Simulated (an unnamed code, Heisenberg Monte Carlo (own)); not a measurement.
**MnH2O2 (Pyrochroite): the spin model worked by hand**

Given the computed couplings of MnH2O2 (Pyrochroite), work out by hand what they imply, and check the program's own numbers.

Program: the unnamed code. Level of theory: PBE with U = 4 eV on Mn d; plane-wave spin-polarised DFT, collinear, PAW, exchange couplings from one run's states; PAW set soft_1. Results are calculated unless marked as measured.

## Step 1: Set-up

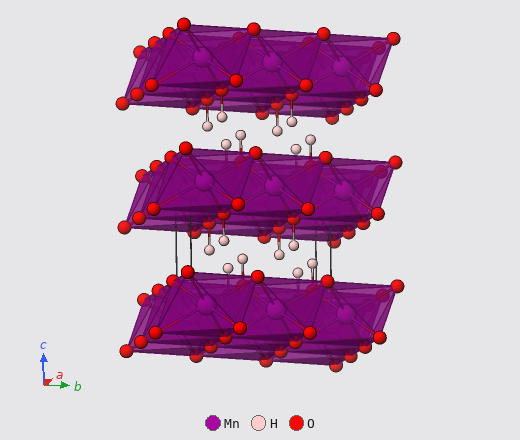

The cell as given, slightly off an axis (manganese purple, hydrogen pink, oxygen red). 2×1×2 cells are drawn. Some periodic images of atoms are drawn too.

## Step 2: What the run gave

File input.yaml:

```yaml
crystal:
  lattice:
    - [3.25, 0.0, 0.0]
    - [-3.25, 5.6291651246, 0.0]
    - [0.0, 0.0, 4.48]
  atoms:
    - { symbol: Mn, position: [0.0, 0.0, 0.0], spin: 4.2 }
    - { symbol: Mn, position: [0.0, 0.5, 0.0], spin: -4.2 }
    - { symbol: H, position: [0.3333333333, 0.3333333334, 0.446] }
    - { symbol: H, position: [0.3333333333, 0.8333333333, 0.446] }
    - { symbol: H, position: [0.6666666667, 0.1666666666, 0.554] }
    - { symbol: H, position: [0.6666666667, 0.6666666666, 0.554] }
    - { symbol: O, position: [0.3333333333, 0.3333333334, 0.226] }
    - { symbol: O, position: [0.3333333333, 0.8333333333, 0.226] }
    - { symbol: O, position: [0.6666666667, 0.1666666666, 0.774] }
    - { symbol: O, position: [0.6666666667, 0.6666666666, 0.774] }
magnetization:
  spin_polarized: true
kpoints:
  mp_grid: { grid: [8, 4, 8] }
  band_path:
    path:
      - [0.0, 0.0, 0.0]
      - [0.5, -0.5, 0.0]
      - [0.5, -1.0, 0.0]
      - [0.0, -0.5, 0.0]
      - [0.0, 0.0, 0.0]
      - [0.0, -0.5, 0.5]
      - [0.5, -1.0, 0.5]
    npoints: 11
hamiltonian:
  xc: pbe
  hubbard:
    sites: [{ species: Mn, l: d, u_eff: 4.0, starting_ns: occupation_matrices }]
    projectors: ortho-atomic
  pseudopotentials: { kind: paw, paw: { folder: soft_1 } }
scf:
  occupations: { method: fermi_dirac, width: 0.05 }
  lower_state_search: "off"
output:
  write_bands: true
  eigenstates:
    nscf_kmesh: { grid: [12, 6, 8] }
    top_band: c58
    exchange_couplings: { magnetic: [{ species: Mn }] }
checkpoint:
  read: ground.run
```

Run with:

```console
$ dft run input.yaml --threads 4 --pin off --max-ram 8192MiB --backend cpu --events-out ev --progress --plain --runs-dir out
```

Numbers of over 12 decimals in the logs are rounded to 6 here.

The log of the run:

```text
[...]
k-point 1 ↑: bands = [... 25 lower, 5.1685, 5.1802, 7.1172, 7.6025, 9.8052, 11.9532, 12.5347, 12.8346, ... 11 higher]
  k-point 2 ↑: bands = [... 25 lower, 5.0894, 5.1331, 7.1816, 7.5879, 10.4154, 12.0085, 12.4626, 12.8221, ... 11 higher]
  k-point 85 ↓: bands = [... 25 lower, 4.7820, 5.1290, 6.8237, 7.2946, 12.4761, 12.4995, 13.0140, 13.0167, ... 11 higher]
Occupation matrices written to <dir>
[key lines of the parts left out:]
SCF converged after 13 iterations
Magnetization: 0.0000 μB (29.0000 up, 29.0000 down)
Free energy (F): -10130.412676 eV
Fermi energy:    8.679223 eV
```

Wall time 8.6 min (4 threads of Intel Xeon 6975P-C (Granite Rapids), shared host); peak memory 2.7 GiB.

This run about the antiferromagnetic state, at constrained moments, gave the couplings below. The convention is E = −Σ J_ij e_i·e_j over ordered pairs of unit vectors, so every pair counts twice and J > 0 favours parallel moments. The Mn atoms that carry the moments see the same couplings, so one of them stands for all; s is +1 for neighbours whose moment is parallel in this state and −1 for opposed ones.

| distance (Å) | neighbours z | s | J (meV) |
| --- | --- | --- | --- |
| 3.25 | 2 | +1 | -0.325 |
| 3.25 | 4 | -1 | -2.44 |
| 4.48 | 2 | +1 | 0.00754 |
| 5.53 | 4 | +1 | -0.0238 |
| 5.53 | 8 | -1 | -0.0414 |
| 5.63 | 2 | +1 | -0.0124 |
| 5.63 | 4 | -1 | -0.00697 |
| 6.50 | 6 | +1 | -0.125 |
| 7.19 | 2 | +1 | -0.103 |
| 7.19 | 2 | +1 | -0.00561 |
| 7.19 | 4 | -1 | -0.00494 |
| 7.19 | 4 | -1 | -0.0959 |

Shells beyond 7.19 Å are left out: from this cut on the running sum stays, over the next shells, within 2.5 % of the sum out to 11.3 Å, so closeness to the program's value is partly built in; the exercise shows the formula.

## Step 3: The molecular field

In mean field each spin sees h = 2 J₀ m along its own direction, with J₀ = Σ z s J (the 2 comes from counting each pair twice). For classical unit spins m = coth x − 1/x with x = h/k_BT, which is x/3 for small x, so order sets in at k_BT = 2 J₀/3.

| distance (Å) | z × s × J | term (meV) | running J₀ (meV) | 2 J₀/3k_B (K) |
| --- | --- | --- | --- | --- |
| 3.25 | 2 × (+1) × (-0.325) | -0.65 | -0.65 | -5.03 |
| 3.25 | 4 × (-1) × (-2.44) | 9.76 | 9.11 | 70.5 |
| 4.48 | 2 × (+1) × (0.00754) | 0.0151 | 9.13 | 70.6 |
| 5.53 | 4 × (+1) × (-0.0238) | -0.0952 | 9.03 | 69.9 |
| 5.53 | 8 × (-1) × (-0.0414) | 0.331 | 9.36 | 72.4 |
| 5.63 | 2 × (+1) × (-0.0124) | -0.0248 | 9.34 | 72.2 |
| 5.63 | 4 × (-1) × (-0.00697) | 0.0279 | 9.36 | 72.4 |
| 6.50 | 6 × (+1) × (-0.125) | -0.75 | 8.61 | 66.6 |
| 7.19 | 2 × (+1) × (-0.103) | -0.206 | 8.41 | 65.1 |
| 7.19 | 2 × (+1) × (-0.00561) | -0.0112 | 8.40 | 65.0 |
| 7.19 | 4 × (-1) × (-0.00494) | 0.0198 | 8.42 | 65.1 |
| 7.19 | 4 × (-1) × (-0.0959) | 0.384 | 8.80 | 68.1 |

With k_B = 0.08617 meV/K: T = 2 × 8.800 / (3 × 0.08617) = 68.1 K. The program, summing all shells, gives 67.9 K.

## Step 4: A check against total energies

The energy of a collinear order is −Σ z s J a spin, with the signs s of that order. Summed by program over every pair out to 11.3 Å, against the free energies of self-consistent runs at a smearing of 0.05 eV (meV a magnetic atom, above «antiferro q=(0,1/2,0) +−»; q in fractions of the reciprocal vectors of the smallest cell):

| typed order | from the couplings | self-consistent | largest moment (μB) |
| --- | --- | --- | --- |
| antiferro q=(0,1/2,1/2) +− | 0.851 | 0.383 | 4.19 |
| antiferro q=(0,0,1/2) +− | 18.9 | 8.85 | 4.20 |
| ferro + | 21.1 | 11.2 | 4.20 |

## Step 5: Summary of results

* J₀ from the table: 8.80 meV
* mean-field temperature by hand: 68.1 K
* mean-field temperature of the program: 67.9 K

What this shows: The table gives J₀ = 8.80 meV and a mean-field temperature of 68.1 K, 0.26 % from the program's value. Summed by distance, the neighbours at 3.25 Å support the order most, with 9.11 meV. The negative terms, 6 of 12, work against the order and lower J₀ by 1.74 meV together. The couplings miss the energies of the other orders by up to 122 %; leaving out the last 1 Å of pairs moves the sums by under 0.01 meV. Fluctuations lower the estimate: 29.6 K by Tyablikov, 33.6 K by Monte Carlo (own code), smoothed heat-capacity peak and 36.0 K by its susceptibility peak, against 67.9 K in mean field.

What this leaves open: This exercise is set only for crystals whose listed pairs give the program's mean-field value within 4 %, so that agreement is no test of the method. Temperatures are for classical spins of fixed length. The cell is a database entry; whether it is the phase that this substance takes at low temperature was not checked, so the results belong to this structure alone. The program's own search for lower states was off in the run that this rests on.

[Logs and program files are shortened in this print: banners, set-up blocks, solver, clock and traceback lines can be left out without a mark of their own.]

[Logs are printed without paths, hosts, clocks, repeated set-up lines and the standing remarks that a program may print on its own settings, such as how far it seeks lower states.]

[Hosts, paths, dates, database ids (printed as entryN), source tags and the programs' standing remarks are cut or masked in the printed files.]

[Where a cell is said to come from a database of computed structures, the database is the Materials Project.]
